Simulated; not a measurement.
Run report: ZrH3S3F, single-point calculation

The run: single-point calculation of ZrH3S3F. Method and program: RHF-MP2, frozen core/def2-QZVPP.

The geometry comes from this level: PBE0-D4/def2-TZVP.

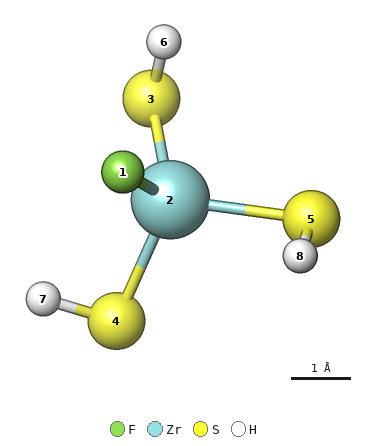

The structure (ball-and-stick view, seen at an oblique angle; atoms are numbered from 1 in the order of the input). Sticks mark near contacts.

Key numbers:

```csv
quantity,value
outcome,converged
total energy,−36515.9863 eV
mean-field energy,−36481.6654 eV
SCF solution under orbital rotations,stable
hardware,"4 threads of Arm Neoverse V1, 23 GiB of memory available, shared host"
wall time,21 s (CPU time 80 s)
peak memory,2.3 GiB
```

The input:
```yaml
crystal:
  periodic: [false, false, false]
  atoms:
    - {symbol: F, position_ang: [-1.558568, 0.262657, 1.183412]}
    - {symbol: Zr, position_ang: [-0.064855, 0.010911, 0.048666]}
    - {symbol: S, position_ang: [2.027754, 0.220583, 1.255822]}
    - {symbol: S, position_ang: [-0.015061, 1.638526, -1.748142]}
    - {symbol: S, position_ang: [-0.076706, -2.185003, -0.979927]}
    - {symbol: H, position_ang: [1.505755, -0.452611, 2.302628]}
    - {symbol: H, position_ang: [-0.407332, 2.609151, -0.896378]}
    - {symbol: H, position_ang: [-1.410978, -2.104214, -1.166081]}
basis:
  gaussian: {orbitals: "def2-QZVPP.json"}
correlation: {method: mp2}
```

Launch command:
```bash
dft run in.yaml --threads 4 --pin off --events-out ev --progress --plain --max-ram 10444MiB
```

The program's output:
```
Functional definition: HF
  name "HF"
  cite "Fock, Z. Phys. 61, 126 (1930) doi:10.1007/BF01340294"
  parent pbe
  exchange = exact_x
  correlation = 0
2637 factors; integrals over basis functions are off by at most 1.1e-3 eV
mean field evaluation 1: about -36477.1286 eV, gradient 4.2e1 eV
mean field evaluation 2: about -36477.3131 eV, gradient 4.2e1 eV
mean field evaluation 4: about -36481.5640 eV, gradient 3.7e0 eV
mean field evaluation 8: about -36481.6631 eV, gradient 4.9e-1 eV
mean field evaluation 16: about -36481.6654 eV, gradient 2.2e-6 eV
mean field -36481.66537155 eV, -1340.6764742434 hartree, gradient 2.2e-6 eV, S^2 0.000000; 0 other end points of the search recorded, 0 dependent functions left out
16 core orbitals not correlated: weight in the atoms' cores, before any rotation towards them, 1.000 or more for the frozen orbitals, at most 0.000 for the correlated occupied ones
reference -36481.66537155 eV, -1340.6764742434 hartree; 20, 20 occupied and 402, 402 virtual orbitals, 2637 factors
second order -34.32096295 eV of doubles, -0.00000000 eV of singles
Total energy: -36515.98633449 eV, -1341.9377463681 hartree
```
